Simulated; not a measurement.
**Be_i (9-fold void) (0) in a 120-atom cell of Be3N2 (P6_3/mmc)**

One charge state (0) of a self-interstitial in Be3N2 (P6_3/mmc), run in a cell of 120 host atoms with 1 Be put in.

Program: an electronic-structure code. Level of theory: plane-wave PAW DFT, PBEsol; relaxation and single points of a defect supercell. Results are calculated unless marked as measured.

### Step 1. Starting point

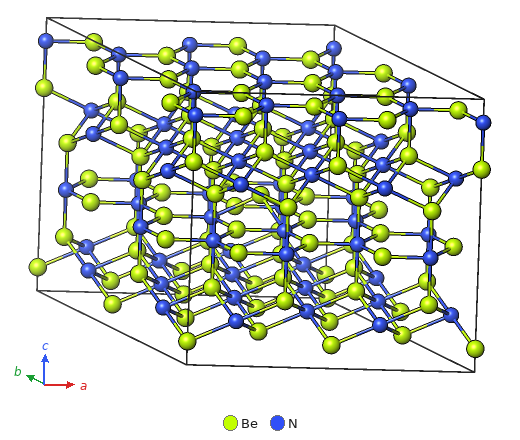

The cell as given, slightly off an axis (beryllium green, nitrogen blue). Some periodic images of atoms are drawn too.

The cell holds 121 atoms: 73 Be and 48 N. Its edges and angles: a = 9.829 Å, b = 9.829 Å, c = 9.710 Å, α = 90.0°, β = 90.0°, γ = 120.0°. It derives from Be3N2 (space group P6_3/mmc). Nearest the centre at fractional (0.500, 0.833, 0.836): Be121 at 0.00 Å, N118 at 1.84 Å, Be107 at 1.84 Å, Be48 at 1.84 Å, N60 at 1.84 Å, N89 at 1.84 Å, Be76 at 1.84 Å, Be97 at 1.84 Å.

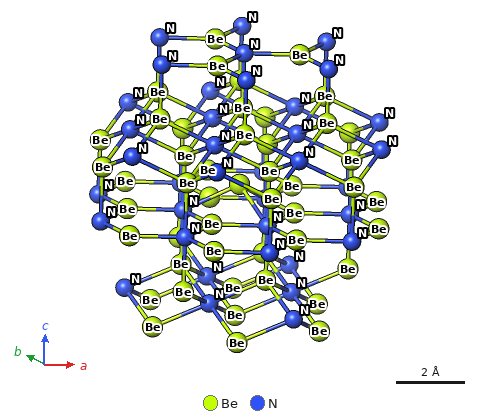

The atoms within 5 Å of the centre.

The host's dielectric constants go in as inputs: (4.54, 4.54, 5.47) for the electrons alone, (11.71, 11.71, 32.82) with the ions, from a response run on this crystal (DFPT, PBEsol) at that run's own cell.

The cell's shortest repeat is 9.7 Å.

### Step 2. Relaxing the atoms, PBEsol

Each atom starts 0.05 Å or so off its site in a random direction: a symmetric start keeps its symmetry, and would miss off-centre moves and Jahn–Teller distortions. Forces are taken at one point at (¼, ¼, ¼).

File q0.relax/input.yaml:

```yaml
crystal:
  lattice:
    - [8.51188336, 4.91433815, 0.0]
    - [-8.51188336, 4.91433815, 0.0]
    - [0.0, 0.0, 9.71005664]
  atoms:
    - { symbol: Be, position: [0.0, 0.33333333, 0.07824696] }
    - { symbol: Be, position: [0.16666667, 0.16666667, 0.07824696] }
    - { symbol: Be, position: [0.33333333, 0.0, 0.07824696] }
    - { symbol: Be, position: [0.0, 0.16666667, 0.57824696] }
    - { symbol: Be, position: [0.16666667, 0.0, 0.57824696] }
    - { symbol: Be, position: [0.33333333, 0.33333333, 0.57824696] }
    - { symbol: Be, position: [0.0, 0.16666667, 0.92175304] }
    - { symbol: Be, position: [0.16666667, 0.0, 0.92175304] }
    - { symbol: Be, position: [0.33333333, 0.33333333, 0.92175304] }
    - { symbol: Be, position: [0.0, 0.33333333, 0.42175304] }
    - { symbol: Be, position: [0.16666667, 0.16666667, 0.42175304] }
    - { symbol: Be, position: [0.33333333, 0.0, 0.42175304] }
    - { symbol: Be, position: [0.0, 0.0, 0.25] }
    - { symbol: Be, position: [0.16666667, 0.33333333, 0.25] }
    - { symbol: Be, position: [0.33333333, 0.16666667, 0.25] }
    - { symbol: Be, position: [0.0, 0.0, 0.75] }
    - { symbol: Be, position: [0.16666667, 0.33333333, 0.75] }
    - { symbol: Be, position: [0.33333333, 0.16666667, 0.75] }
    - { symbol: "N", position: [0.0, 0.0, 0.0] }
    - { symbol: "N", position: [0.16666667, 0.33333333, 0.0] }
    - { symbol: "N", position: [0.33333333, 0.16666667, 0.0] }
    - { symbol: "N", position: [0.0, 0.0, 0.5] }
    - { symbol: "N", position: [0.16666667, 0.33333333, 0.5] }
    - { symbol: "N", position: [0.33333333, 0.16666667, 0.5] }
    - { symbol: "N", position: [0.0, 0.33333333, 0.25] }
    - { symbol: "N", position: [0.16666667, 0.16666667, 0.25] }
    - { symbol: "N", position: [0.33333333, 0.0, 0.25] }
    - { symbol: "N", position: [0.0, 0.16666667, 0.75] }
    - { symbol: "N", position: [0.16666667, 0.0, 0.75] }
    - { symbol: "N", position: [0.33333333, 0.33333333, 0.75] }
    - { symbol: Be, position: [0.0, 0.83333333, 0.07824696] }
    - { symbol: Be, position: [0.16666667, 0.66666667, 0.07824696] }
    - { symbol: Be, position: [0.33333333, 0.5, 0.07824696] }
    - { symbol: Be, position: [0.0, 0.66666667, 0.57824696] }
    - { symbol: Be, position: [0.16666667, 0.5, 0.57824696] }
    - { symbol: Be, position: [0.33333333, 0.83333333, 0.57824696] }
    - { symbol: Be, position: [0.0, 0.66666667, 0.92175304] }
    - { symbol: Be, position: [0.16666667, 0.5, 0.92175304] }
    - { symbol: Be, position: [0.33333333, 0.83333333, 0.92175304] }
    - { symbol: Be, position: [0.0, 0.83333333, 0.42175304] }
    - { symbol: Be, position: [0.16666667, 0.66666667, 0.42175304] }
    - { symbol: Be, position: [0.33333333, 0.5, 0.42175304] }
    - { symbol: Be, position: [0.0, 0.5, 0.25] }
    - { symbol: Be, position: [0.16666667, 0.83333333, 0.25] }
    - { symbol: Be, position: [0.33333333, 0.66666667, 0.25] }
    - { symbol: Be, position: [0.0, 0.5, 0.75] }
    - { symbol: Be, position: [0.16666667, 0.83333333, 0.75] }
    - { symbol: Be, position: [0.33333333, 0.66666667, 0.75] }
    - { symbol: "N", position: [0.0, 0.5, 0.0] }
    - { symbol: "N", position: [0.16666667, 0.83333333, 0.0] }
    - { symbol: "N", position: [0.33333333, 0.66666667, 0.0] }
    - { symbol: "N", position: [0.0, 0.5, 0.5] }
    - { symbol: "N", position: [0.16666667, 0.83333333, 0.5] }
    - { symbol: "N", position: [0.33333333, 0.66666667, 0.5] }
    - { symbol: "N", position: [0.0, 0.83333333, 0.25] }
    - { symbol: "N", position: [0.16666667, 0.66666667, 0.25] }
    - { symbol: "N", position: [0.33333333, 0.5, 0.25] }
    - { symbol: "N", position: [0.0, 0.66666667, 0.75] }
    - { symbol: "N", position: [0.16666667, 0.5, 0.75] }
    - { symbol: "N", position: [0.33333333, 0.83333333, 0.75] }
    - { symbol: Be, position: [0.5, 0.33333333, 0.07824696] }
    - { symbol: Be, position: [0.66666667, 0.16666667, 0.07824696] }
    - { symbol: Be, position: [0.83333333, 0.0, 0.07824696] }
    - { symbol: Be, position: [0.5, 0.16666667, 0.57824696] }
    - { symbol: Be, position: [0.66666667, 0.0, 0.57824696] }
    - { symbol: Be, position: [0.83333333, 0.33333333, 0.57824696] }
    - { symbol: Be, position: [0.5, 0.16666667, 0.92175304] }
    - { symbol: Be, position: [0.66666667, 0.0, 0.92175304] }
    - { symbol: Be, position: [0.83333333, 0.33333333, 0.92175304] }
    - { symbol: Be, position: [0.5, 0.33333333, 0.42175304] }
    - { symbol: Be, position: [0.66666667, 0.16666667, 0.42175304] }
    - { symbol: Be, position: [0.83333333, 0.0, 0.42175304] }
    - { symbol: Be, position: [0.5, 0.0, 0.25] }
    - { symbol: Be, position: [0.66666667, 0.33333333, 0.25] }
    - { symbol: Be, position: [0.83333333, 0.16666667, 0.25] }
    - { symbol: Be, position: [0.5, 0.0, 0.75] }
    - { symbol: Be, position: [0.66666667, 0.33333333, 0.75] }
    - { symbol: Be, position: [0.83333333, 0.16666667, 0.75] }
    - { symbol: "N", position: [0.5, 0.0, 0.0] }
    - { symbol: "N", position: [0.66666667, 0.33333333, 0.0] }
    - { symbol: "N", position: [0.83333333, 0.16666667, 0.0] }
    - { symbol: "N", position: [0.5, 0.0, 0.5] }
    - { symbol: "N", position: [0.66666667, 0.33333333, 0.5] }
    - { symbol: "N", position: [0.83333333, 0.16666667, 0.5] }
    - { symbol: "N", position: [0.5, 0.33333333, 0.25] }
    - { symbol: "N", position: [0.66666667, 0.16666667, 0.25] }
    - { symbol: "N", position: [0.83333333, 0.0, 0.25] }
    - { symbol: "N", position: [0.5, 0.16666667, 0.75] }
    - { symbol: "N", position: [0.66666667, 0.0, 0.75] }
    - { symbol: "N", position: [0.83333333, 0.33333333, 0.75] }
    - { symbol: Be, position: [0.5, 0.83333333, 0.07824696] }
    - { symbol: Be, position: [0.66666667, 0.66666667, 0.07824696] }
    - { symbol: Be, position: [0.83333333, 0.5, 0.07824696] }
    - { symbol: Be, position: [0.5, 0.66666667, 0.57824696] }
    - { symbol: Be, position: [0.66666667, 0.5, 0.57824696] }
    - { symbol: Be, position: [0.83333333, 0.83333333, 0.57824696] }
    - { symbol: Be, position: [0.5, 0.66666667, 0.92175304] }
    - { symbol: Be, position: [0.66666667, 0.5, 0.92175304] }
    - { symbol: Be, position: [0.83333333, 0.83333333, 0.92175304] }
    - { symbol: Be, position: [0.5, 0.83333333, 0.42175304] }
    - { symbol: Be, position: [0.66666667, 0.66666667, 0.42175304] }
    - { symbol: Be, position: [0.83333333, 0.5, 0.42175304] }
    - { symbol: Be, position: [0.5, 0.5, 0.25] }
    - { symbol: Be, position: [0.66666667, 0.83333333, 0.25] }
    - { symbol: Be, position: [0.83333333, 0.66666667, 0.25] }
    - { symbol: Be, position: [0.5, 0.5, 0.75] }
    - { symbol: Be, position: [0.66666667, 0.83333333, 0.75] }
    - { symbol: Be, position: [0.83333333, 0.66666667, 0.75] }
    - { symbol: "N", position: [0.5, 0.5, 0.0] }
    - { symbol: "N", position: [0.66666667, 0.83333333, 0.0] }
    - { symbol: "N", position: [0.83333333, 0.66666667, 0.0] }
    - { symbol: "N", position: [0.5, 0.5, 0.5] }
    - { symbol: "N", position: [0.66666667, 0.83333333, 0.5] }
    - { symbol: "N", position: [0.83333333, 0.66666667, 0.5] }
    - { symbol: "N", position: [0.5, 0.83333333, 0.25] }
    - { symbol: "N", position: [0.66666667, 0.66666667, 0.25] }
    - { symbol: "N", position: [0.83333333, 0.5, 0.25] }
    - { symbol: "N", position: [0.5, 0.66666667, 0.75] }
    - { symbol: "N", position: [0.66666667, 0.5, 0.75] }
    - { symbol: "N", position: [0.83333333, 0.83333333, 0.75] }
    - { symbol: Be, position: [0.5, 0.833333, 0.835757] }
  host:
    repeats: [2, 2, 1]
    atoms:
      - { symbol: Be, position: [0.0, 0.66666667, 0.07824696] }
      - { symbol: Be, position: [0.33333333, 0.33333333, 0.07824696] }
      # ... 28 more atoms of the perfect host
basis:
  ecutwfc: 420
  xc_grid: 2
hamiltonian:
  xc: pbesol
kpoints:
  mp_grid: { grid: [1, 1, 1], shift: [0.25, 0.25, 0.25] }
scf:
  occupations: { method: fixed }
  max_iter: 80
output:
  forces: true
  charged_corrections:
    epsilon: [4.54, 4.54, 5.47]
    static_epsilon: [11.71, 11.71, 32.82]
    defect_position: [0.5, 0.833333, 0.835757]
relax:
  f_tol: 0.02
  max_steps: 80
  random_displacement: { amplitude: 0.05, seed: 5310 }
checkpoint:
  write: "../q0.relax.run"
  compress: false
  write_wavefunctions: true
  write_every: 100000
```

On the command line:

```bash
> dft run input.yaml --threads 4 --pin off --max-ram 7536MiB --backend cpu --events-out ev --progress --plain --runs-dir out
```

Numbers of over 12 decimals in the logs are rounded to 6 here.

The program printed:

```text
[... repeated set-up lines and file paths are left out, and long positions are rounded to six places ...]
Engine: dft, aarch64-unknown-linux-gnu
Pseudopotentials: kind: paw
Pseudopotential: Be, paw, valence charge 2, recommended cutoff 420 eV (normal), Be.paw
Pseudopotential: N, paw, valence charge 5, recommended cutoff 420 eV (normal), N.paw
Functional definition: PBEsol
  exchange = pbesol_x
  correlation = pbesol_c
Crystal: 121 atoms, lattice volume = 812.349 Å³
Basis set: ecut = 420 eV, 15933 PW (Γ), exchange–correlation on 144×144×144 points (8 copies of the dense FFT grid, shifted against one another)
Bands: 314, of which v1, the nominal top of the filled ones, is band 193 counted from 1 (192 counted from 0)
Symmetry: 1 space group operations
k-points: 1
Non-local potential: Be, projectors of the file, l = 0: 2, l = 1: 2, l = 2: 1
Non-local potential: N, projectors of the file, l = 0: 2, l = 1: 2, l = 2: 1
PAW form: soft (Blöchl's): semilocal exchange-correlation on the pseudo side does not see the compensation charge
PAW frozen core: Be, regenerated for the run's functional, and the local potential with it (the file was generated under x = pbe(κ = 0.804, μ = 0.219515), c = pbe(β = 0.066725))
PAW frozen core: N, regenerated for the run's functional, and the local potential with it (the file was generated under x = pbe(κ = 0.804, μ = 0.219515), c = pbe(β = 0.066725))
PAW one-centre angular grid: Be, 110 points (default); XC on 64 Gauss nodes
PAW one-centre angular grid: N, 110 points (default); XC on 64 Gauss nodes
Initial density: superposition of atomic densities (neutral atoms: chi_scale 0, normalization atom), corrected by the library's trained network
Initial wavefunctions: pseudopotential atomic-orbital guess
Functional: x = pbesol(κ = 0.804, μ = 0.123457), c = pbesol(β = 0.046)
SCF iter   1: F=—  HF=-24886.234980 eV  |F-HF|=—  |Δ(HF+E_count)|=         —  Δρ=1.46e-2  dr2=3.58e0  ethr=1.77e-3  ⟨swp⟩=6.0  Hψ=1345  notcnv=0  defer=116
preconditioner: auto → Resta (q_TF=auto, 2.410 Å⁻¹)  ε∞=3.7  [insulator: Δε(μ)=0.882 eV  Ē_g=15.437 eV  n_scr=198 (ndim 8)  ℏωp=25.6 eV  f_vac=0.000  ε∞_Penn≈3.7]
SCF iter   2: F=—  HF=-24885.480284 eV  |F-HF|=—  |Δ(HF+E_count)|=   7.55e-1  Δρ=4.40e-3  dr2=1.77e-1  ethr=9.28e-4  ⟨swp⟩=4.0  Hψ=473  notcnv=0  defer=119
SCF iter   3: F=—  HF=-24885.436939 eV  |F-HF|=—  |Δ(HF+E_count)|=   4.33e-2  Δρ=2.11e-3  dr2=4.58e-2  ethr=4.57e-5  ⟨swp⟩=2.0  Hψ=469  notcnv=0  defer=119
SCF iter   4: F=—  HF=-24885.423684 eV  |F-HF|=—  |Δ(HF+E_count)|=   1.33e-2  Δρ=8.96e-4  dr2=9.48e-3  ethr=1.19e-5  ⟨swp⟩=3.0  Hψ=351  notcnv=0  defer=119
SCF iter   5: F=—  HF=-24885.421837 eV  |F-HF|=—  |Δ(HF+E_count)|=   1.85e-3  Δρ=1.91e-4  dr2=3.38e-4  ethr=2.45e-6  ⟨swp⟩=2.0  Hψ=378  notcnv=0  defer=119
SCF iter   6: F=—  HF=-24885.421799 eV  |F-HF|=—  |Δ(HF+E_count)|=   3.83e-5  Δρ=8.96e-5  dr2=7.59e-5  ethr=8.76e-8  ⟨swp⟩=3.0  Hψ=507  notcnv=0  defer=119
SCF iter   7: F=-24885.421784 eV  HF=-24885.421789 eV  |F-HF|=4.65e-6  |Δ(HF+E_count)|=   1.00e-5  Δρ=2.82e-5  dr2=7.24e-6  ethr=2.59e-9  ⟨swp⟩=4.0  Hψ=890  notcnv=0
SCF 1 converged in 7 iterations: F = -24885.421784 eV  dr2 = 7.24e-6
  greatest PAW one-centre occupation: 0.790 electrons in one spin orbital (limit 2), on the N atom at site 115 (counted from 0), in its partial waves of l = 0
relax step   1: F+E_penalty+E_count = -24885.42178442 eV  Δ(F+E_penalty+E_count) = +0.000e0 eV  max|allowed force component| = 4.524e0 eV/Å  Δτ_max = 0.0000 Å  (7 SCF iters, dr2 threshold 1.00e-5 eV, accepted)
[... the SCF cycles and remarks between the steps are left out from here to the last step ...]
relax step   2: F+E_penalty+E_count = -24888.80879280 eV  Δ(F+E_penalty+E_count) = -3.387e0 eV  max|allowed force component| = 4.053e0 eV/Å  Δτ_max = 0.1141 Å  (6 SCF iters, dr2 threshold 1.00e-4 eV, accepted)
relax step   3: F+E_penalty+E_count = -24890.99214760 eV  Δ(F+E_penalty+E_count) = -2.183e0 eV  max|allowed force component| = 1.659e0 eV/Å  Δτ_max = 0.1971 Å  (6 SCF iters, dr2 threshold 1.00e-4 eV, accepted)
relax step   4: F+E_penalty+E_count = -24891.98621313 eV  Δ(F+E_penalty+E_count) = -9.941e-1 eV  max|allowed force component| = 5.628e-1 eV/Å  Δτ_max = 0.2000 Å  (6 SCF iters, dr2 threshold 1.00e-4 eV, accepted)
relax step   5: F+E_penalty+E_count = -24892.20454508 eV  Δ(F+E_penalty+E_count) = -2.183e-1 eV  max|allowed force component| = 1.662e0 eV/Å  Δτ_max = 0.2000 Å  (6 SCF iters, dr2 threshold 3.65e-5 eV, accepted)
relax step   6: F+E_penalty+E_count = -24892.48396225 eV  Δ(F+E_penalty+E_count) = -2.794e-1 eV  max|allowed force component| = 4.914e-1 eV/Å  Δτ_max = 0.0626 Å  (5 SCF iters, dr2 threshold 1.00e-4 eV, accepted)
relax step   7: F+E_penalty+E_count = -24892.34901930 eV  Δ(F+E_penalty+E_count) = +1.349e-1 eV  max|allowed force component| = 7.693e-1 eV/Å  Δτ_max = 0.2000 Å  (6 SCF iters, dr2 threshold 2.11e-5 eV, rejected (line search))
relax step   8: F+E_penalty+E_count = -24892.62810139 eV  Δ(F+E_penalty+E_count) = -1.441e-1 eV  max|allowed force component| = 1.230e-1 eV/Å  Δτ_max = 0.0960 Å  (8 SCF iters, accepted)
relax step   9: F+E_penalty+E_count = -24892.62750330 eV  Δ(F+E_penalty+E_count) = +5.981e-4 eV  max|allowed force component| = 1.378e-1 eV/Å  Δτ_max = 0.0475 Å  (6 SCF iters, dr2 threshold 9.46e-7 eV, rejected (line search))
relax step  10: F+E_penalty+E_count = -24892.64423622 eV  Δ(F+E_penalty+E_count) = -1.613e-2 eV  max|allowed force component| = 5.114e-2 eV/Å  Δτ_max = 0.0231 Å  (7 SCF iters, accepted)
relax step  11: F+E_penalty+E_count = -24892.65250384 eV  Δ(F+E_penalty+E_count) = -8.268e-3 eV  max|allowed force component| = 4.062e-2 eV/Å  Δτ_max = 0.0500 Å  (7 SCF iters, accepted)
relax step  12: F+E_penalty+E_count = -24892.64655061 eV  Δ(F+E_penalty+E_count) = +5.953e-3 eV  max|allowed force component| = 3.499e-1 eV/Å  Δτ_max = 0.0210 Å  (6 SCF iters, rejected (line search))
relax step  13: F+E_penalty+E_count = -24892.65468306 eV  Δ(F+E_penalty+E_count) = -2.179e-3 eV  max|allowed force component| = 2.630e-2 eV/Å  Δτ_max = 0.0102 Å  (6 SCF iters, accepted)
relax step  14: F+E_penalty+E_count = -24892.65529185 eV  Δ(F+E_penalty+E_count) = -6.088e-4 eV  max|allowed force component| = 2.762e-2 eV/Å  Δτ_max = 0.0072 Å  (5 SCF iters, accepted)
SCF iter   1: F=—  HF=-24892.654825 eV  |F-HF|=—  |Δ(HF+E_count)|=         —  Δρ=1.88e-4  dr2=4.04e-4  ethr=1.12e-6  ⟨swp⟩=4.0  Hψ=582  notcnv=0  defer=119
SCF iter   2: F=—  HF=-24892.654716 eV  |F-HF|=—  |Δ(HF+E_count)|=   1.09e-4  Δρ=9.50e-5  dr2=8.64e-5  ethr=1.05e-7  ⟨swp⟩=2.0  Hψ=323  notcnv=0  defer=112
SCF iter   3: F=—  HF=-24892.655367 eV  |F-HF|=—  |Δ(HF+E_count)|=   6.51e-4  Δρ=2.77e-5  dr2=5.94e-6  ethr=2.24e-8  ⟨swp⟩=2.0  Hψ=347  notcnv=0  defer=112
SCF iter   4: F=—  HF=-24892.655366 eV  |F-HF|=—  |Δ(HF+E_count)|=   1.47e-6  Δρ=7.66e-6  dr2=3.68e-7  ethr=1.54e-9  ⟨swp⟩=2.0  Hψ=395  notcnv=0  defer=112
SCF iter   5: F=-24892.655366 eV  HF=-24892.655366 eV  |F-HF|=1.49e-8  |Δ(HF+E_count)|=   6.51e-8  Δρ=1.82e-6  dr2=2.42e-8  ethr=2.59e-11  ⟨swp⟩=4.0  Hψ=758  notcnv=0
SCF 15 converged in 5 iterations: F = -24892.655366 eV  dr2 = 2.42e-8
relax step  15: F+E_penalty+E_count = -24892.65536567 eV  Δ(F+E_penalty+E_count) = -7.382e-5 eV  max|allowed force component| = 1.199e-2 eV/Å  Δτ_max = 0.0031 Å  (5 SCF iters, accepted)
NSCF: frozen V_eff on 1 k-points
the band table was solved once a step of the walk had ended and its energy, with any forces and stress, was formed, with the checks that follow a solve (1673 applications of the Hamiltonian). They found nothing against the state; [...]
SCF converged after 5 iterations
Free energy (F): -24892.655366 eV
Harris-Foulkes:  -24892.655366 eV  (|F-HF|=1.49e-8)
Internal energy: -24892.655366 eV  (E = F + TS)
E sigma→0 (E₀):  -24892.655366 eV
Fermi energy:    9.986141 eV
--- Per-component energies (eV) ---
  E_band       = 703.778133
  E_kinetic    = 8016.451197
  E_local      = -9734.574229  (includes V_loc(G=0)·N_el)
  E_nonlocal   = 2526.555837
  E_hartree    = 3102.391897
  E_xc         = -4363.497880
  E_vxc        = -5265.036466  (∫ρ·V_xc dr)
  E_paw        = -10079.492174  (= ΣΔE_a)
  E_vpaw       = -1044.408801  (= ΣTr[D̂ρ^β])
  E_aug_tail   = 0.004629  (compensation charges beyond the density's cutoff)
  E_ewald      = -14362.539174
  E_core_change = 2.044531  (= ΣΔE_core)
  E_smearing   = -0.000000  (= −TS)
  E_closure    = -0.000000  (closes the sum)
  Σ components = -24892.655366   (vs F -24892.655366, Δ=0.00e0)
--- Forces (eV/Å), atoms counted from 1 ---
  atom   1  Be    -0.00002105     0.00125367     0.00099805
  atom   2  Be     0.00002229     0.00028061     0.00176763
  [... 36 atoms left out ...]
  atom  39  Be     0.00221264     0.00160805    -0.00672896
  [... 8 atoms left out ...]
  atom  48  Be     0.00015157    -0.00645904     0.00437267
  [... 11 atoms left out ...]
  atom  60  N     -0.00278272     0.00082110     0.00601238
  [... 7 atoms left out ...]
  atom  68  Be     0.00026088    -0.00150444    -0.00304523
  [... 7 atoms left out ...]
  atom  76  Be     0.00116729    -0.00250381    -0.00105791
  [... 12 atoms left out ...]
  atom  89  N     -0.00067228     0.00204030     0.00265011
  [... 7 atoms left out ...]
  atom  97  Be     0.00018091     0.00148775    -0.00849540
  [... 9 atoms left out ...]
  atom 107  Be     0.00150841    -0.00157024     0.00033035
  [... 10 atoms left out ...]
  atom 118  N      0.00237635    -0.00028543     0.00630245
  [... 2 atoms left out ...]
  atom 121  Be    -0.00516385     0.01198728     0.01012325
  max |Σ_I F_I| component: 2.00e-6 eV/Å
--- Band table (eV) ---
  k-point 0: bands = ["-8.3031", "-7.9916", "-7.8540", "-7.8090", [... 306 left out ...] "19.5772", "19.6099", "19.7054", "19.7809"]
--- Relaxed structure (15 steps of the walk, 12 accepted, 0 SCFs on fresh bases) ---
  F+E_penalty+E_count = -24892.65536567 eV   max|allowed force component| = 1.199e-2 eV/Å
  atoms:
    - { symbol: Be, position: [2.342239552755032e-5, 0.333309, 0.078014] }
    - { symbol: Be, position: [0.166769, 0.166504, 0.078696] }
    [... 36 atoms left out ...]
    - { symbol: Be, position: [0.372009, 0.833243, 0.920203] }
    [... 8 atoms left out ...]
    - { symbol: Be, position: [0.318119, 0.651411, 0.704930] }
    [... 11 atoms left out ...]
    - { symbol: N, position: [0.337413, 0.833228, 0.742263] }
    [... 7 atoms left out ...]
    - { symbol: Be, position: [0.628305, -0.038401, 0.920030] }
    [... 7 atoms left out ...]
    - { symbol: Be, position: [0.499970, 0.015109, 0.704872] }
    [... 12 atoms left out ...]
    - { symbol: N, position: [0.662515, -0.004201, 0.742069] }
    [... 7 atoms left out ...]
    - { symbol: Be, position: [0.499937, 0.705316, 0.920239] }
    [... 9 atoms left out ...]
    - { symbol: Be, position: [0.681819, 0.833262, 0.704836] }
    [... 10 atoms left out ...]
    - { symbol: N, position: [0.499945, 0.670695, 0.742271] }
    [... 2 atoms left out ...]
    - { symbol: Be, position: [0.499909, 0.833167, 0.775001] }
```

Wall time 3.1 min (4 threads of Arm Neoverse V1, shared host); peak memory 1.7 GiB.

(Continued in part 2 of 2.)

[Logs are printed without paths, hosts, clocks, repeated set-up lines and the standing remarks that a program may print on its own settings, such as how far it seeks lower states.]

[Hosts, paths, dates, database ids (printed as entryN), source tags and the programs' standing remarks are cut or masked in the printed files.]

[A defect's name tells the site on which it was built; relaxed atoms can leave that site.]

[For some hosts the program warned that the k-mesh of the response run may be too coarse for force constants and the static dielectric constant; such warnings are not shown here.]
